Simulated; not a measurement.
# Charge state −1 of Sr_Zn in ZnS (F-43m), part 2 of 2

Wanted: the geometry of Sr_Zn at charge −1 in ZnS (F-43m), and the states that it brings. We take a cell of 54 host atoms with 1 Zn taken out and 1 Sr put in.

Plane-wave PAW DFT, r2SCAN; relaxation and single points of a defect supercell at fixed charge in a uniform background.

So far: The structure; Relaxing the atoms, r2SCAN.

## (2) Relaxing the atoms, r2SCAN (continued)

Level of this step: plane-wave PAW DFT, r2SCAN; relaxation of all atoms of a defect supercell at fixed charge in a uniform background; PAW set soft_1.

Relaxation path:

| step | energy less that of the first step (eV) | largest force component (eV/Å) |
| --- | --- | --- |
| 1 | 0.0000 | 4.0998 |
| 2 | -2.9001 | 1.7561 |
| 3 | -3.9334 | 0.1257 |
| 4 | -3.9499 | 0.1193 |
| 5 | -3.9595 | 0.0249 |
| 6 | -3.9607 | 0.0159 |
| 7 | -3.9612 | 0.0117 |
| 8 | -3.9614 | 0.0116 |

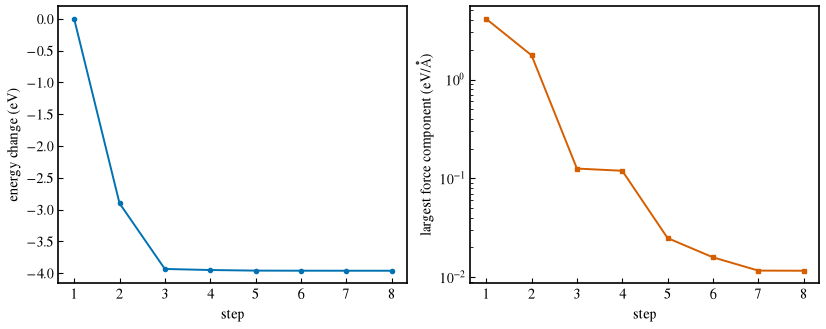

Energy and largest force along the relaxation.

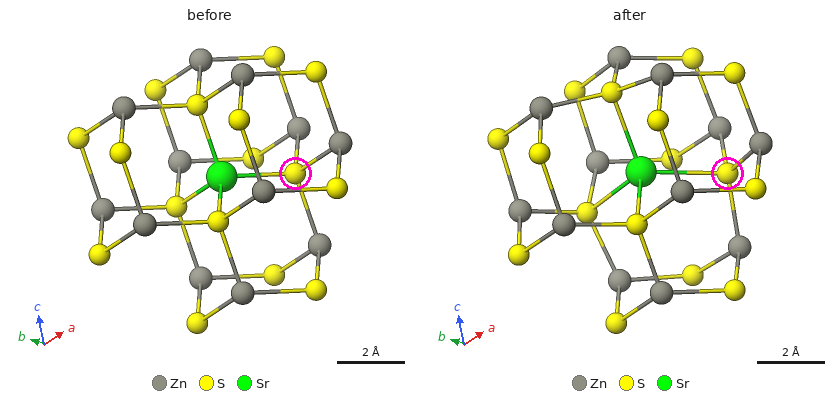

Before and after: the atoms that start within 5 Å of the centre. S40, which moves most, is ringed if it is among them.

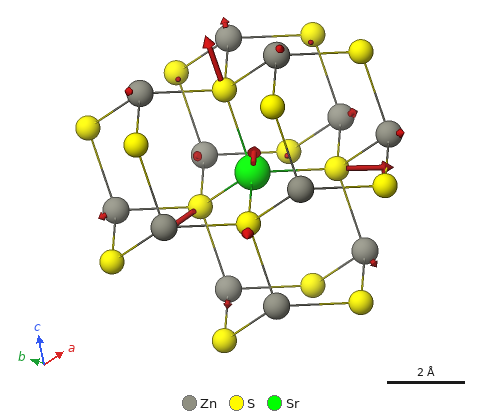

Displacements in the relaxation from the typed sites near the centre, exaggerated, the mean shift taken out; the longest in the cell stands for 0.44 Å.

The atoms that moved most (Å, from the sites as typed, ahead of the random displacement, the mean shift of all atoms taken out):

| atom | dx | dy | dz | length |
| --- | --- | --- | --- | --- |
| S40 | -0.265 | 0.247 | 0.246 | 0.438 |
| S24 | 0.245 | 0.246 | -0.265 | 0.437 |
| S28 | 0.245 | -0.265 | 0.245 | 0.436 |
| Sr47 | 0.153 | 0.155 | 0.154 | 0.266 |
| S22 | -0.085 | -0.086 | -0.086 | 0.149 |
| Zn11 | -0.021 | 0.068 | 0.069 | 0.099 |
| Zn43 | 0.068 | 0.068 | -0.021 | 0.098 |
| Zn53 | 0.067 | -0.021 | 0.067 | 0.098 |

The largest force component ends at 0.0116 eV/Å, within the tolerance of 0.02 eV/Å. The energy fell by 3.96 eV, counted from the randomly displaced start.

Neighbours of Sr47 at the end:

| atom | distance (Å) |
| --- | --- |
| S24 | 2.695 |
| S40 | 2.695 |
| S28 | 2.696 |
| S22 | 2.749 |
| Zn43 | 3.694 |
| Zn11 | 3.694 |
| Zn53 | 3.694 |
| Zn5 | 3.894 |
| Zn9 | 3.894 |
| Zn25 | 3.894 |
| Zn37 | 3.894 |
| Zn35 | 3.896 |
| Zn51 | 3.896 |

## (3) Single point

Defect states can disperse in a cell of this size, so the energy is taken again at a 2×2×2 shifted mesh, on the relaxed structure. This run also reports how far each state near the gap is spread, and the spin density at the nuclei.

The sampling is now a 2×2×2 shifted mesh.

qm1_M1.point/input.yaml reads:

```yaml
crystal:
  checkpoint: "../qm1_M1.relax.run"
  host: checkpoint
total_charge: -1
basis:
  ecutwfc: 500
  xc_grid: 2
hamiltonian:
  xc: r2scan
  pseudopotentials: { kind: paw, paw: { folder: soft_1 } }
kpoints:
  mp_grid: { grid: [2, 2, 2], shift: [0.5, 0.5, 0.5] }
magnetization:
  spin_polarized: true
  initial_magnetization: 1
  spin_locking: { lock_magnetization: hard }
scf:
  occupations: { method: fermi_dirac, width: 0.01 }
  max_iter: 80
output:
  forces: true
  eigenvalues: true
  charged_corrections:
    epsilon: 6.09
    static_epsilon: 9.21
    defect_position: [0.666667, 0.333333, 0.666667]
  eigenstates: { localisation: true }
  populations: true
  efg: {}
  band_densities: [{ bands: [v1, v1] }, { bands: [c1, c1] }]
  write_density: true
  write_potential: true
  volumetric_format: npy
checkpoint:
  read: "../qm1_M1.relax.run"
  write: "../qm1_M1.point.run"
  compress: false
  write_wavefunctions: false
  write_every: 100000
```

Run with:

```console
$ dft run input.yaml --threads 4 --pin off --max-ram 15073MiB --backend cpu --events-out ev --progress --plain --runs-dir out
```

Numbers of over 12 decimals in the logs are rounded to 6 here.

Output:

```text
[...]
crystal.checkpoint: the structure is that of <dir>, a `relax` run, at its step 8: its result, under r2scan at a charge of -1 e; 54 atoms read, 0 with a starting moment; crystal.structure_sha256 for this input is
Sr: output.efg is read without spin–orbit coupling, which moves field gradients at and beside such atoms by some per cent and up to a factor of two; PAW files take it under magnetization.noncollinear and magnetization.spin_orbit
[...]
Crystal: 54 atoms, lattice volume = 1057.178 Å³
Basis set: ecut = 500 eV, 26813 PW (Γ), exchange–correlation on 180×180×180 points (8 copies of the dense FFT grid, shifted against one another)
Bands: 297, of which v1, the nominal top of the filled ones, is band 243 counted from 1 (242 counted from 0)
Symmetry: 1 space group operations
[...]
k-points: 4 of 8 (time reversal used)
[...]
Stability of the state it starts from, as read at its close in the collinear treatment: not read, because the mixer in use, unlike msr1, does not test its closes by its own steps (another_mixer); its run was given moments
Starting moments: Σ|m| = 1 μB on 54 of 54 sites; this step starts from the density that it was given
[...]
SCF iter  12: F=-114524.102140 eV  HF=-114524.102140 eV  |F-HF|=4.44e-9  |Δ(HF+E_count)|=   7.54e-9  Δρ=1.04e-6 (↑9.48e-7 ↓1.04e-6)  dr2=3.19e-8  dr2_τ=1.41e-10  dr2_m=2.39e-10  M=1.000 μB ∫|m|=1.014 μB  ethr=1.21e-11  ⟨swp⟩=8.9  Hψ=15424  notcnv=0
SCF 1 converged in 12 iterations: F = -114524.102140 eV  dr2 = 3.19e-8
[...]
this state was not tested for a lower state beside it, because the mixer in use, unlike msr1, does not test its closes by its own steps (another_mixer; see scf.mixing.algorithm and scf.lower_state_search)
SCF converged after 12 iterations
Magnetization: 1.0000 μB (243.0000 up, 242.0000 down)
Absolute magnetization: 1.0230 μB (∫|ρ↑−ρ↓|, with the PAW one-centre terms)
[...]
Per-site moments (μB) at R_I (Å): [(0.00611335, 0.961200), (0.00341, 0.946668), (0.00492137, 0.960307), [... 51 left out ...]
Free energy (F): -114524.102140 eV
[...]
Internal energy: -114524.100904 eV  (E = F + TS)
E sigma→0 (E₀):  -114524.101522 eV
Entropy (-TS):   -0.001236 eV (-0.023 meV/atom)
Fermi energy:    9.203849 (↑ 9.537307, ↓ 7.330154) eV
[...]
--- Forces (eV/Å), atoms counted from 1 ---
  atom   1  Zn     0.02669462     0.03026460     0.02548431
  atom   2  S     -0.04231156     0.04972189    -0.03843702
  [... 19 atoms left out ...]
  atom  22  S     -0.04838664    -0.04021127    -0.04821064
  [... 1 atom left out ...]
  atom  24  S      0.04004138     0.03290741    -0.03790527
  atom  25  Zn    -0.00451526     0.00826073     0.09918222
  [... 2 atoms left out ...]
  atom  28  S      0.03100651    -0.03360404     0.03567651
  atom  29  Zn     0.02491936     0.07267499     0.07209911
  [... 7 atoms left out ...]
  atom  37  Zn     0.00222296    -0.00481548     0.10218522
  [... 2 atoms left out ...]
  atom  40  S     -0.03992399     0.02777089     0.03856328
  atom  41  Zn     0.07641635     0.02468842     0.07213925
  [... 3 atoms left out ...]
  atom  45  Zn     0.06869350     0.07359767     0.02732725
  [... 1 atom left out ...]
  atom  47  Sr    -0.05631907    -0.06134472    -0.05450104
  [... 7 atoms left out ...]
  max |Σ_I F_I| component: 1.50e-3 eV/Å
--- PAW observables at the nuclei: V_zz in 10²¹ V/m², potentials from the cell's mean, atoms counted from 1 ---
  [... 42 lines on atoms farther from the defect left out ...]
  atom  22  S  V_zz =    -8.636873   η = 0.0005   by run symmetry: allowed
            electrostatic potential = -1633.533213 V   contact ρ = 19865.252635 e/Å³   contact ρ_s (e/Å³): all electrons +0.409576, valence +0.402475
  [... 2 lines on atoms farther from the defect left out ...]
  atom  24  S  V_zz =   -10.844139   η = 0.0610   by run symmetry: allowed
[...]
atom  25  Zn V_zz =    -1.577579   η = 0.2800   by run symmetry: allowed
[...]
atom  28  S  V_zz =   -10.837318   η = 0.0613   by run symmetry: allowed
[...]
atom  29  Zn V_zz =    +1.127236   η = 0.4466   by run symmetry: allowed
[...]
atom  37  Zn V_zz =    -1.586419   η = 0.3059   by run symmetry: allowed
[...]
atom  40  S  V_zz =   -10.850260   η = 0.0604   by run symmetry: allowed
[...]
atom  41  Zn V_zz =    +1.134306   η = 0.4339   by run symmetry: allowed
[...]
atom  45  Zn V_zz =    +1.138019   η = 0.4289   by run symmetry: allowed
[...]
atom  47  Sr V_zz =    +4.381568   η = 0.0062   by run symmetry: allowed
[...]
--- Charged-cell corrections in eV (Makov–Payne, q = -1.000 e, ε = 6.090 of the electrons, 9.210 with the ions) ---
[...]
E_corr1          = +0.335193  (monopole, q²α_M/2εL)
  F Makov-Payne    = n/a  (the rows are of the electrons' constant alone; dft place-levels tells what screens the charge)
[...]
--- Band table (eV; the first three rows and the last of 8) ---
[...]
[... further k-points left out ...]
--- Löwdin populations: 54 sites ---
  site symbol       q [e]    m [muB]
     0     Zn     10.6880     0.0135
     1      S      7.1381     0.0038
  [... 19 atoms left out ...]
    21      S      7.2001     0.0060
  [... 1 atom left out ...]
    23      S      7.2184     0.0068
    24     Zn     10.6766     0.0089
  [... 2 atoms left out ...]
    27      S      7.2184     0.0067
    28     Zn     10.6768     0.0080
  [... 7 atoms left out ...]
    36     Zn     10.6766     0.0089
  [... 2 atoms left out ...]
    39      S      7.2185     0.0068
    40     Zn     10.6769     0.0081
  [... 3 atoms left out ...]
    44     Zn     10.6769     0.0081
  [... 1 atom left out ...]
    46     Sr      8.4210     0.0173
  [... 7 atoms left out ...]
  spilling = 0.011988 (of n_electrons = 485.000000)
--- Band densities, each state counted as filled ---
  window                                       electrons  max residual (eV)  cut levels
  bands: [v1, v1]                    1.000000 + 1.000000             3.2e-4           0
  bands: [c1, c1]                    1.000000 + 1.000000             2.5e-4           0
```

It took 9 min on 4 threads of Arm Neoverse V1, shared host; peak memory 8.1 GiB; 35 min of CPU time.

Under r2SCAN at a 2×2×2 shifted mesh the largest force component on this structure is 0.11 eV/Å, so it isn't at rest in these settings.

From eigenstates.tsv, first k-point; energies on the run's zero. The participation number counts the atoms that a state is spread over, of 54; bands count from 0.

| spin | band | energy (eV) | occupation | participation | largest share on | share |
| --- | --- | --- | --- | --- | --- | --- |
| down | 236 | 5.187 | 1.00 | 24.7 | S2 | 0.07 |
| down | 237 | 5.308 | 1.00 | 16.2 | S22 | 0.19 |
| down | 238 | 5.421 | 1.00 | 23.7 | S28 | 0.12 |
| down | 239 | 5.422 | 1.00 | 23.7 | S40 | 0.14 |
| down | 240 | 5.743 | 1.00 | 26.6 | S28 | 0.09 |
| down | 241 | 5.744 | 1.00 | 26.6 | S40 | 0.11 |
| down | 242 | 8.910 | 0.00 | 51.3 | Zn1 | 0.03 |
| down | 243 | 9.608 | 0.00 | 42.2 | Zn1 | 0.03 |
| down | 244 | 9.769 | 0.00 | 38.4 | Zn21 | 0.07 |
| down | 245 | 9.889 | 0.00 | 49.0 | Zn25 | 0.03 |
| down | 246 | 9.890 | 0.00 | 49.0 | Zn37 | 0.03 |
| up | 237 | 5.293 | 1.00 | 16.2 | S22 | 0.19 |
| up | 238 | 5.410 | 1.00 | 23.7 | S28 | 0.12 |
| up | 239 | 5.410 | 1.00 | 23.7 | S40 | 0.14 |
| up | 240 | 5.732 | 1.00 | 27.1 | S28 | 0.09 |
| up | 241 | 5.733 | 1.00 | 27.0 | S40 | 0.11 |
| up | 242 | 8.860 | 1.00 | 51.4 | Zn1 | 0.03 |
| up | 243 | 9.566 | 0.06 | 41.8 | Zn1 | 0.03 |
| up | 244 | 9.720 | 0.00 | 39.6 | Zn21 | 0.07 |
| up | 245 | 9.848 | 0.00 | 48.7 | Zn25 | 0.03 |
| up | 246 | 9.849 | 0.00 | 48.7 | Zn41 | 0.03 |
| up | 247 | 9.867 | 0.00 | 43.2 | Zn13 | 0.07 |

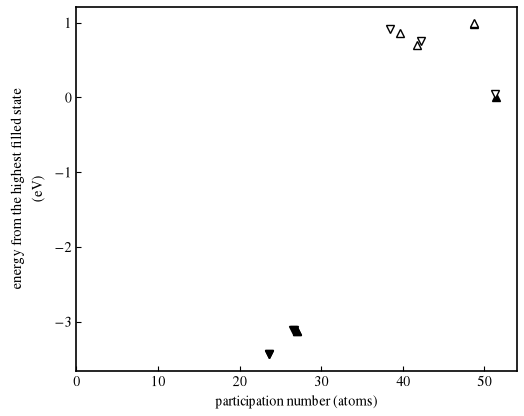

States next to the filling edge at the first k-point: energy against spread. Filled marks are occupied, open marks empty; triangles up and down are the spins.

Valence electrons by atom (Löwdin), nearest atoms first, with the excess over far atoms of the same element, which can also hold differences between inequivalent host sites (the log counts sites from 0):

| atom | distance from the centre (Å) | electrons | excess |
| --- | --- | --- | --- |
| Sr47 | 0.27 | 8.421 | - |
| S22 | 2.48 | 7.200 | 0.061 |
| S24 | 2.77 | 7.218 | 0.079 |
| S40 | 2.77 | 7.219 | 0.079 |
| S28 | 2.77 | 7.218 | 0.079 |
| Zn41 | 3.81 | 10.677 | -0.010 |
| Zn29 | 3.81 | 10.677 | -0.010 |
| Zn45 | 3.81 | 10.677 | -0.010 |

The atoms' spheres hold 0.32 of the 1 μB, none over 0.02 μB.

Isotropic hyperfine couplings from the contact spin densities (Fermi contact term with core polarisation, no dipolar part), the largest:

| atom | isotope | distance from the centre (Å) | contact spin density (e/Å³) | A (MHz) |
| --- | --- | --- | --- | --- |
| Zn13 | 67Zn | 6.60 | 1.42 | 58.8 |
| S42 | 33S | 4.44 | 0.883 | 44.9 |
| S46 | 33S | 4.44 | 0.882 | 44.9 |
| S30 | 33S | 4.44 | 0.882 | 44.9 |
| S54 | 33S | 4.46 | 0.821 | 41.8 |
| S44 | 33S | 4.47 | 0.820 | 41.7 |
| S12 | 33S | 4.46 | 0.819 | 41.7 |
| Zn7 | 67Zn | 6.57 | 0.938 | 38.9 |
| Zn17 | 67Zn | 6.57 | 0.936 | 38.9 |
| Zn49 | 67Zn | 6.57 | 0.935 | 38.8 |

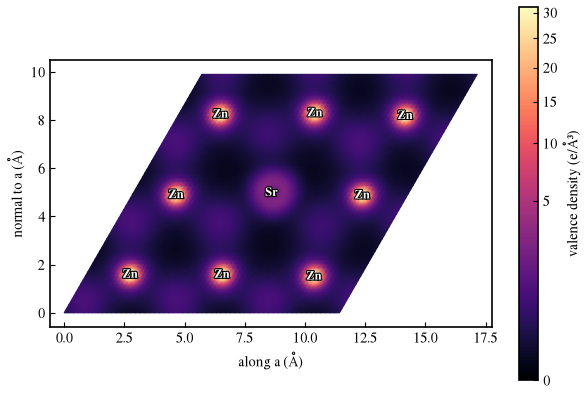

Valence density in the ac plane at fractional y = 0.333, through the centre, with atoms of Zn and Sr within 0.45 Å of it. It is the smooth field of the valence electrons, not physical close to the nuclei. The colour scale is stretched toward low values.

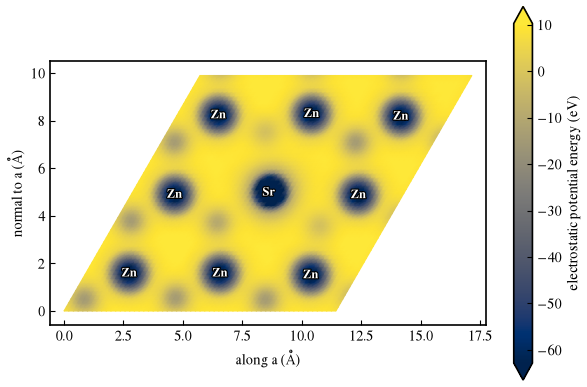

Electrostatic potential energy in the ac plane at fractional y = 0.333, through the centre, with atoms of Zn and Sr within 0.45 Å of it. With pseudopotentials it is smooth inside the atoms' cores, unlike the true potential.

From the caveats of place-levels on the r2SCAN run of this state at a 2×2×2 shifted mesh, each cut to its opening words:

- charge −1 (1 μB): it parts from the run at its places by a charge that spreads by about 3.1 Å along one vector (1.6 Å or more is wide), by its potential at epsilon 6.09, taken [...]
- charge −1 (1 μB): a band-filling correction moves a carrier to the host's band edge, which changes its energy by -1.026 eV
- charge −1 (1 μB): its alignment with the host at atomic sites is doubtful: the mean over the far sites moves by +0.1044 eV from their farther parts to their nearer, more than [...]
- charge −1 (1 μB): its moments are held at its close (magnetization.spin_locking), by a field of 0.314 eV a Bohr magneton, and its energy and levels are of the state that this [...]
- charge −1 (1 μB): flagged: stability check not made

## (4) Results

- charge: −1
- total moment: 1.00 μB, locked in the input
- energy gained in the first finished relaxation of this state as set up: 3.96 eV, from the randomly displaced start
- largest displacement from the ideal sites: 0.44 Å
- neighbours of Sr47: S 2.69, S 2.70, S 2.70, S 2.75, Zn 3.69, Zn 3.69, Zn 3.69 Å
- move of Sr47 off its site: 0.27 Å
- states at the filling edge: highest filled above lowest empty

**Reading.** At charge −1 the cell relaxes by 3.96 eV from its start (a figure that depends in part on that start) in its first finished relaxation; after the last one (r2SCAN) atoms stand up to 0.44 Å from the ideal sites. place-levels (r2SCAN) holds charge −1 at 1 μB, and puts (0/−1) at 2.73 eV (with band filling) above the valence top, with a gap of 2.70 eV. The energy fell by 3.961 eV from the randomly displaced start; against the sites as typed, S40 ends farthest off, by 0.44 Å, once the mean shift is taken out. Against a neutral run at the same places, place-levels reads the difference in charge as wide (3.14 Å where it is widest against the cell, wide from 1.62 Å); the carrier so read can be that of either run. Under r2SCAN at a 2×2×2 shifted mesh, the highest filled level lies above the lowest empty one, over k-points or spin channels, under a smearing of 0.01 eV. Under r2SCAN at a 2×2×2 shifted mesh, the place-levels run that reads this state adds a band-filling term of -1.03 eV, which it does where it finds carriers beyond a band edge of the host. Under r2SCAN the spin or a carrier reads as spread out; as far as it is, those hyperfine couplings shrink as the cell grows and aren't those of a centre alone. Limits: r2SCAN makes the gap too small and tends to spread out bound carriers; force components of up to 0.11 eV/Å remain in a run at the final settings.

[Logs are printed without paths, hosts, clocks, repeated set-up lines and the standing remarks that a program may print on its own settings, such as how far it seeks lower states.]

[Hosts, paths, dates, database ids (printed as entryN), source tags and the programs' standing remarks are cut or masked in the printed files.]

[A defect's name tells the site on which it was built; relaxed atoms can leave that site.]

[For some hosts the program warned that the k-mesh of the response run may be too coarse for force constants and the static dielectric constant; such warnings are not shown here.]
